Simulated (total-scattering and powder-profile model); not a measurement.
# Distances between atoms in Ca₃Co₂O₆: the function G(r)

Ca₃Co₂O₆ (space group R3̄c, No. 167), a = 9.043 Å and c = 10.409 Å (computed by DFT). G(r) = 4πr(ρ(r) − ρ₀) was simulated for X-rays from the atoms' positions and thermal motion, cut at Q = 18 Å⁻¹ as a measurement would be.

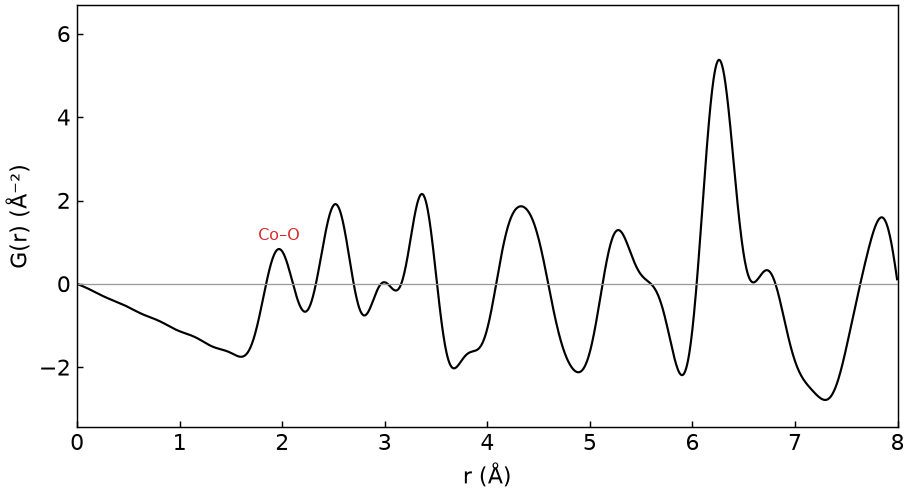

The first peak, at 1.97 Å, comes from Co–O pairs: in the structure Co has on average three O neighbours at 1.91 Å. Co–O pairs at 2.05 Å lie under the same peak or beside it. Next come Ca–O pairs at 2.34 Å. Below the first distance there are no pairs, so G(r) falls along −4πρ₀r, here with ρ₀ = 0.090 atoms/Å³; the ripples on that line and between the peaks come from the cut at Q = 18 Å⁻¹. With X-rays a pair counts by the product of its electrons: Co–Co weighs 11 times as much as O–O.

| pair | distance (Å) | neighbours per first atom |
| --- | --- | --- |
| Co–O | 1.91 | 3 |
| Co–O | 2.05 | 3 |
| Ca–O | 2.34 | 2 |
| Ca–O | 2.48 to 2.53 | 6 |
| O–O | 2.58 | 2 |
| Co–Co | 2.60 | 2 |
| O–O | 2.81 to 2.96 | 5 |
